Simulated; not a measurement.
# Polarisability and absorbance of two-dimensional Te2Rh (model structure), part 2 of 2

A sheet has no bulk dielectric constant, so the results for Te2Rh (model structure) are given per area. The structure is a model built here, which may or may not match a known phase.

DFT, PBE, plane-wave PAW, default files, scalar-relativistic, independent-particle optical response without local fields.

So far: The structure; Relaxation.

### Step 3. Ground state and bands

First the ground state: is it a metal or has it a gap?

This step: DFT, PBE, plane-wave PAW, default files, scalar-relativistic, ground state.

The cell differs from the one that the last finished run ended in (c 29.288 → 18.030 Å).

File input.yaml:

```yaml
crystal:
  lattice:
    - [3.7958624413, -2.8e-09, 0.0]
    - [-1.8979312182, 3.2873133048, 0.0]
    - [0.0, 0.0, 18.03]
  atoms:
    - { symbol: Te, position: [0.0, 0.0, 0.5841103743] }
    - { symbol: Te, position: [0.6666666667, 0.3333333333, 0.4158896257] }
    - { symbol: Rh, position: [0.3333333333, 0.6666666667, 0.5] }
kpoints:
  mp_grid: { grid: [8, 8, 1] }
  band_path:
    path:
      - [0.0, 0.0, 0.0]
      - [0.5, 0.0, 0.0]
      - [0.33333333, 0.33333333, 0.0]
      - [0.0, 0.0, 0.0]
    npoints: 20
scf:
  occupations: { method: fermi_dirac, width: 0.05 }
  n_extra_bands: 7
hamiltonian:
  xc: pbe
  pseudopotentials: { kind: paw }
output:
  forces: true
  stress: true
  populations: true
  write_bands: true
  write_density: true
  write_potential: true
  elf: true
  volumetric_format: npy
```

Started as:

```
$ dft run input.yaml --threads 4 --pin off --max-ram 8192MiB --backend cpu --events-out ev --progress --plain --runs-dir out
```

Numbers of over 12 decimals in the logs are rounded to 6 here.

The log of the run:

```text
[...]
Crystal: 3 atoms, lattice volume = 224.982 Å³
Basis set: ecut = 420 eV, 4417 PW (Γ), exchange–correlation on 54×54×250 points (8 copies of the dense FFT grid, shifted against one another)
Bands: 32, of which v1, the nominal top of the filled ones, is band 25 counted from 1 (24 counted from 0)
Symmetry: 12 space group operations
[...]
k-points: 10 of 64
[...]
SCF iter   1: F=—  HF=-20363.657276 eV  |F-HF|=—  |Δ(HF+E_count)|=         —  Δρ=3.46e-3  dr2=2.80e-2  ethr=1.77e-3  ⟨swp⟩=8.9  Hψ=1599  notcnv=0  defer=7
[...]
SCF iter   7: F=-20363.652424 eV  HF=-20363.652424 eV  |F-HF|=9.49e-9  |Δ(HF+E_count)|=   8.95e-7  Δρ=2.33e-6  dr2=1.04e-8  ethr=2.04e-10  ⟨swp⟩=19.9  Hψ=2580  notcnv=0
SCF 1 converged in 7 iterations: F = -20363.652424 eV  dr2 = 1.04e-8
[...]
NSCF: frozen V_eff on 61 k-points
WARN: The input density's exchange-correlation potential varies sharply where the density is thin. Do not read a vacuum level from v_tot or v_xc, or from such a field of the output density. On a cell that repeats whose density bears no net charge and no dipole along the vacuum's axis use v_es (v_loc + v_h of the components); under efield.dipole_correction with no amplitude use v_es + v_field, which holds any external [...]
SCF converged after 7 iterations
Free energy (F): -20363.652424 eV
[...]
Internal energy: -20363.632925 eV  (E = F + TS)
E sigma→0 (E₀):  -20363.642674 eV
Entropy (-TS):   -0.019498 eV (-6.499 meV/atom)
Fermi energy:    0.637884 eV
[...]
--- Forces (eV/Å), atoms counted from 1 ---
  atom   1  Te     0.00000000     0.00000000     0.00074138
  atom   2  Te    -0.00000000    -0.00000000    -0.00074138
  atom   3  Rh     0.00000000     0.00000000     0.00000000
  max |Σ_I F_I| component: 2.89e-19 eV/Å
--- Stress (GPa, compression-positive) ---
       -0.003303      -0.000000       0.000000
       -0.000000      -0.003303       0.000000
       -0.000000      -0.000000       0.001753
  P = ⅓ Tr σ = -0.0016 GPa (-0.016 kbar)
--- Band table (eV; the first three rows and the last of 10) ---
  k-point 0: bands = [... 21 lower, -0.3721, -0.1563, 1.5404, 1.5404, 3.6896, 3.6896, 4.8930, 5.3193, ... 3 higher]
  k-point 1: bands = [... 21 lower, -0.5687, 0.1363, 0.9975, 1.4434, 2.6617, 3.4310, 5.1679, 5.5308, ... 3 higher]
  k-point 2: bands = [... 21 lower, -0.9076, 0.0725, 0.4272, 0.9655, 2.0095, 3.1838, 5.6929, 5.9728, ... 3 higher]
  k-point 9: bands = [... 21 lower, -1.6242, -0.7930, -0.0585, 0.0879, 1.9285, 2.4732, 6.0108, 7.2247, ... 3 higher]
--- Löwdin populations: 3 sites ---
  site symbol       q [e]
     0     Te     15.9227
     1     Te     15.9227
     2     Rh     16.9628
  spilling = 0.003913 (of n_electrons = 49.000000)
```

Run time: 2.6 s. Hardware: 4 threads of Intel Xeon Platinum 8488C (Sapphire Rapids), shared host; peak memory 0.67 GiB; 9.3 s of CPU time.

This step gave:

| Property | Result |
| --- | --- |
| free energy | -20363.6524 eV |
| Fermi energy | 0.6379 eV |
| electrons | 49 |
| symmetry operations | 12 |
| gap on the path | 0 eV |

There are states at the Fermi level within the smearing, so the occupations stay smeared and the carriers get a Drude term.

The electronic bands at the labelled points (eV, zero at the Fermi level; # counts the bands kept):

| point | #8 | #9 | #10 | #11 | #12 | #13 | #14 | #15 |
| --- | --- | --- | --- | --- | --- | --- | --- | --- |
| Γ | -1.01 | -0.79 | 0.90 | 0.90 | 3.05 | 3.05 | 4.25 | 4.68 |
| M | -1.56 | -1.39 | -1.09 | -0.96 | 2.27 | 2.54 | 4.49 | 5.42 |
| K | -2.51 | -1.48 | -0.60 | -0.60 | 1.49 | 1.49 | 5.34 | 6.83 |
| Γ | -1.01 | -0.79 | 0.90 | 0.90 | 3.05 | 3.05 | 4.25 | 4.68 |

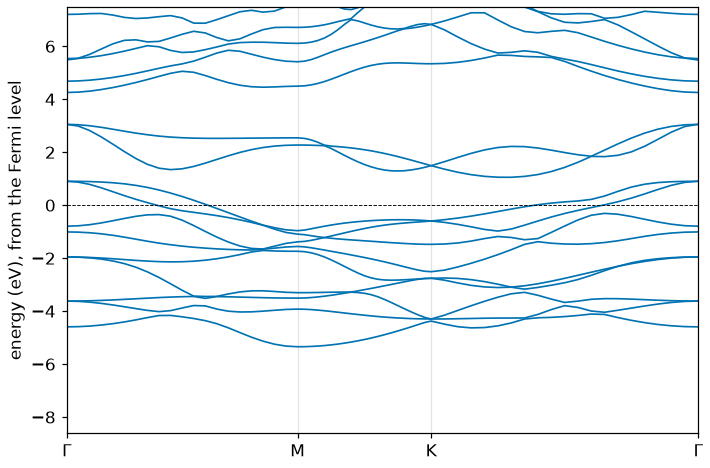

Electronic bands along the path.

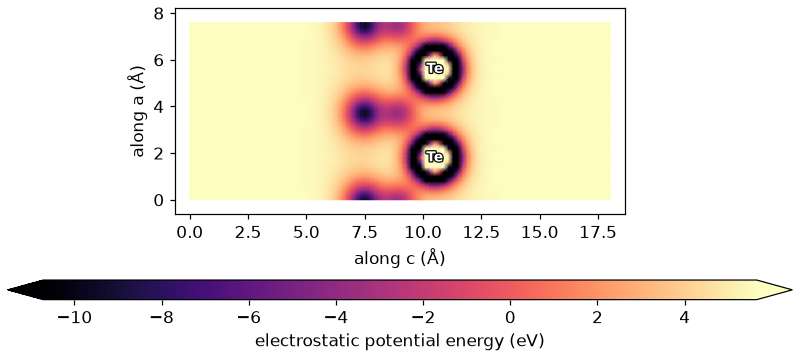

Electrostatic potential energy in the ca plane at fractional y = 0.000, with atoms of Te within 0.2 Å of it. With pseudopotentials it is smooth inside the atoms' cores, unlike the true potential. The map starts off the cell's origin, so that atoms lie inside it.

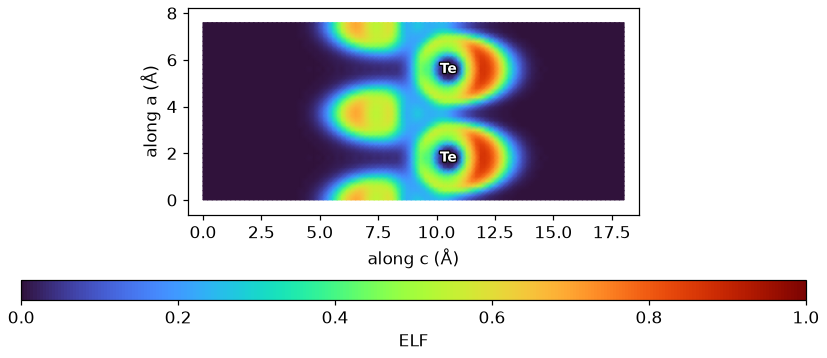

ELF in the ca plane at fractional y = 0.000, with atoms of Te within 0.2 Å of it. It is the smooth field of the valence electrons, not physical close to the nuclei. The map starts off the cell's origin, so that atoms lie inside it.

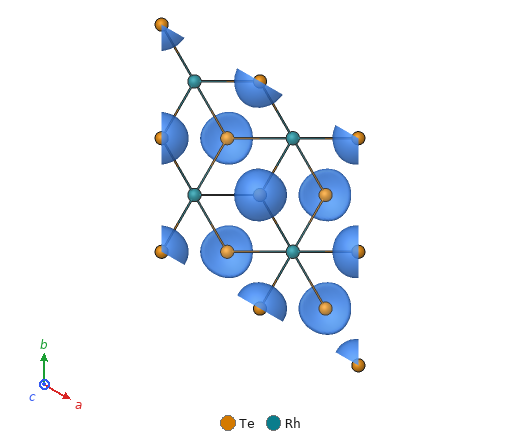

Surface of ELF = 0.79. 2×2×1 cells are drawn. Bonds to atoms that aren't drawn are left out.

### Step 4. Spectrum

With the density converged, the vertical transitions are summed over the zone.

This step: DFT, PBE, plane-wave PAW, default files, scalar-relativistic, independent-particle optical response without local fields.

input.yaml, the sections that differ from step 3:

```yaml
kpoints:
  mp_grid: { grid: [11, 11, 1] }
scf:
  occupations: { method: fermi_dirac, width: 0.05 }
output:
  optics:
    e_range: [0, 20]
    de: 0.05
    sigma: 0.15
    drude_damping: 0.1
    nscf_kmesh: { grid: [21, 21, 1] }
    bands: { spectra_wanted_up_to: 20 }
# crystal, hamiltonian: as in step 3
```

The log of the run:

```text
[...]
Crystal: 3 atoms, lattice volume = 224.982 Å³
Basis set: ecut = 420 eV, 4417 PW (Γ)
Bands: 30, of which v1, the nominal top of the filled ones, is band 25 counted from 1 (24 counted from 0)
Symmetry: 12 space group operations
[...]
k-points: 16 of 121
[...]
SCF iter   1: F=—  HF=-20363.660134 eV  |F-HF|=—  |Δ(HF+E_count)|=         —  Δρ=3.35e-3  dr2=2.74e-2  ethr=1.77e-3  ⟨swp⟩=9.4  Hψ=2428  notcnv=0
[...]
SCF iter   9: F=-20363.654964 eV  HF=-20363.654964 eV  |F-HF|=6.91e-11  |Δ(HF+E_count)|=  2.73e-10  Δρ=4.01e-8  dr2=6.63e-12  ethr=1.00e-12  ⟨swp⟩=8.9  Hψ=1731  notcnv=0
SCF 1 converged in 9 iterations: F = -20363.654964 eV  dr2 = 6.63e-12
[...]
WARN: output.optics: on 4 of the rows wanted, those up to 20.000 eV, the energy-loss function is not bounded in the bands left out, and is left empty along some axis. In full: what the bands over the 108 summed would add to eps1, eps2 and the energy-loss function is held between a lower and an upper bound (6 Lanczos steps). eps1, eps2 and their loss function (loss_summed_bands) are given on every row as the summed ba [...]
SCF converged after 9 iterations
Free energy (F): -20363.654964 eV
[...]
Internal energy: -20363.641072 eV  (E = F + TS)
E sigma→0 (E₀):  -20363.648018 eV
Entropy (-TS):   -0.013893 eV (-4.631 meV/atom)
Fermi energy:    0.664846 eV
[...]
--- Band table (eV; the first three rows and the last of 16) ---
  k-point 0: bands = [... 21 lower, -0.3659, -0.1542, 1.5447, 1.5447, 3.6959, 3.6959, 4.8927, 5.3220, ... 1 higher]
  k-point 1: bands = [... 21 lower, -0.4706, 0.0198, 1.2063, 1.5010, 3.0504, 3.5393, 5.0485, 5.4385, ... 1 higher]
  k-point 2: bands = [... 21 lower, -0.7374, 0.2825, 0.7057, 1.2886, 2.1383, 3.2873, 5.4129, 5.7377, ... 1 higher]
  k-point 15: bands = [... 21 lower, -1.7055, -0.8045, -0.0194, 0.0953, 1.9532, 2.3900, 6.0064, 7.3082, ... 1 higher]
```

Elapsed: 33 s, on 4 threads; peak memory 1.9 GiB.

Numbers from this step:

| Item | Value |
| --- | --- |
| strongest absorbance peak | 1.942 eV |
| peak absorbance | 19.59 % |
| bands summed | 108 |
| spectra valid up to | 28.32 eV |
| program's estimate of the k-sum error in Im epsilon | 0.14 % |
| electrons in the f-sum | 32.72 |

The absorbance of the free sheet, E ∥ x or y has structure finer than the step of the table below, so its rows give means over 1 eV, whole bins alone (the curve runs from 0.3 to 20 eV). Peaks (eV: height): 0.4: 6.59, 1.9: 19.6, 2.6: 15.1, 4.1: 9.62, 5.3: 12.9, 9.3: 12.6.

Absorbance of the free sheet, E ∥ x or y against photon energy; means over each step:

| photon energy (eV) | absorbance of the free sheet, E ∥ x or y (%) |
| --- | --- |
| 1 | 4.90 |
| 2 | 14.5 |
| 3 | 12.4 |
| 4 | 7.51 |
| 5 | 8.05 |
| 6 | 10.2 |
| 7 | 6.36 |
| 8 | 8.73 |
| 9 | 10.3 |
| 10 | 10.5 |
| 11 | 8.89 |
| 12 | 7.38 |
| 13 | 6.22 |
| 14 | 5.09 |
| 15 | 4.26 |
| 16 | 3.58 |
| 17 | 2.89 |
| 18 | 2.94 |
| 19 | 2.86 |

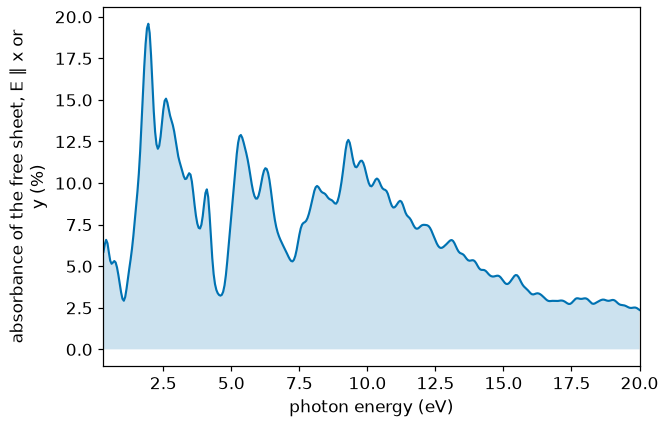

Absorbance of the free sheet, E ∥ x or y, plotted against photon energy.

The Im polarisability per area, E ∥ x or y has structure finer than the step of the table below, so its rows give means over 1 eV, whole bins alone (the curve runs from 0.3 to 20 eV). Peaks (eV: height): 1.9: 20.1, 5.3: 4.38.

Table of Im polarisability per area, E ∥ x or y by photon energy; means over each step:

| photon energy (eV) | Im polarisability per area, E ∥ x or y (Å) |
| --- | --- |
| 1 | 8.88 |
| 2 | 13.8 |
| 3 | 7.64 |
| 4 | 3.28 |
| 5 | 2.75 |
| 6 | 3.00 |
| 7 | 1.54 |
| 8 | 1.88 |
| 9 | 2.01 |
| 10 | 1.86 |
| 11 | 1.40 |
| 12 | 1.05 |
| 13 | 0.804 |
| 14 | 0.605 |
| 15 | 0.467 |
| 16 | 0.366 |
| 17 | 0.276 |
| 18 | 0.265 |
| 19 | 0.244 |

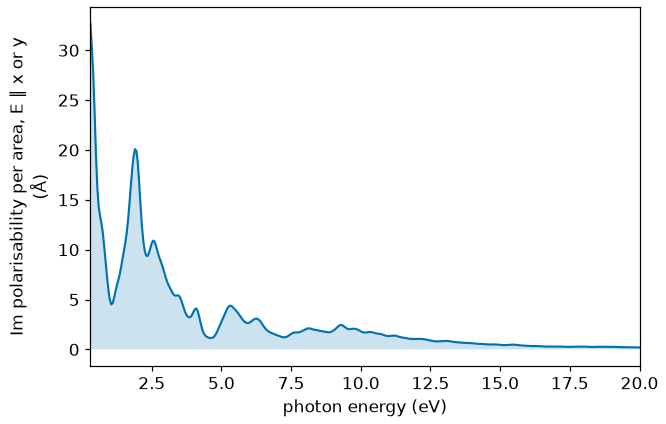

Im polarisability per area, E ∥ x or y, plotted against photon energy.

The Re polarisability per area, E ∥ x or y by photon energy:

| photon energy (eV) | Re polarisability per area, E ∥ x or y (Å) |
| --- | --- |
| 1 | 2.68 |
| 2 | -1.19 |
| 3 | -3.67 |
| 4 | -1.62 |
| 5 | 1.16 |
| 6 | -0.886 |
| 7 | -1.09 |
| 8 | -0.137 |
| 9 | -0.158 |
| 10 | -1.12 |
| 11 | -1.10 |
| 12 | -1.04 |
| 13 | -0.958 |
| 14 | -0.951 |
| 15 | -0.817 |
| 16 | -0.738 |
| 17 | -0.602 |
| 18 | -0.531 |
| 19 | -0.487 |
| 20 | -0.449 |

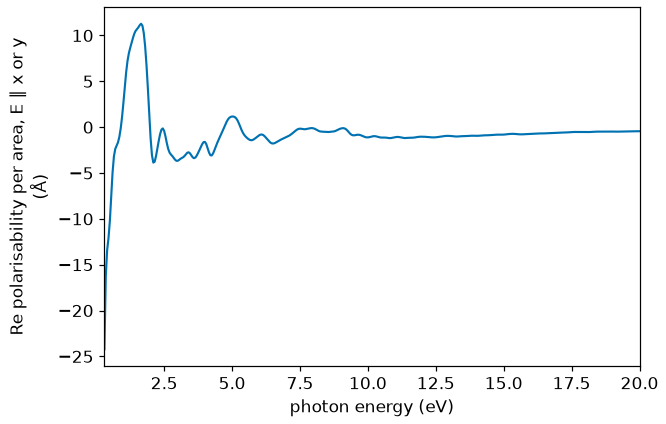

Re polarisability per area, E ∥ x or y against photon energy.

### Step 5. Results

```
gap on the path           : 0 eV
strongest absorbance peak : 1.94 eV
peak absorbance           : 19.6 %
```

At this level (PBE, independent particles) the Te2Rh sheet is metallic or nearly so and absorbs 12.3 % of green light at normal incidence. In the base run the highest peak of the absorbance, the carriers’ rise at the lowest energies apart, is 19.6 % of normally incident light, at 1.94 eV (E ∥ x, up to 20 eV). The carriers' damping of 0.1 eV is typed, not computed; it shapes the response at the lowest energies. Spin-orbit coupling is left out although heavy atoms are present. In the base run the cell is 18.0 Å high, and the in-plane polarisability is (ε − 1) times that height over 4π; a run in another cell uses its own height. The Fermi-Dirac width of 0.05 eV acts as an electron temperature of 580 K in the carriers' term.

[Logs are printed without paths, hosts, clocks, repeated set-up lines and the standing remarks that a program may print on its own settings, such as how far it seeks lower states.]

[Hosts, paths, dates, database ids (printed as entryN), source tags and the programs' standing remarks are cut or masked in the printed files.]
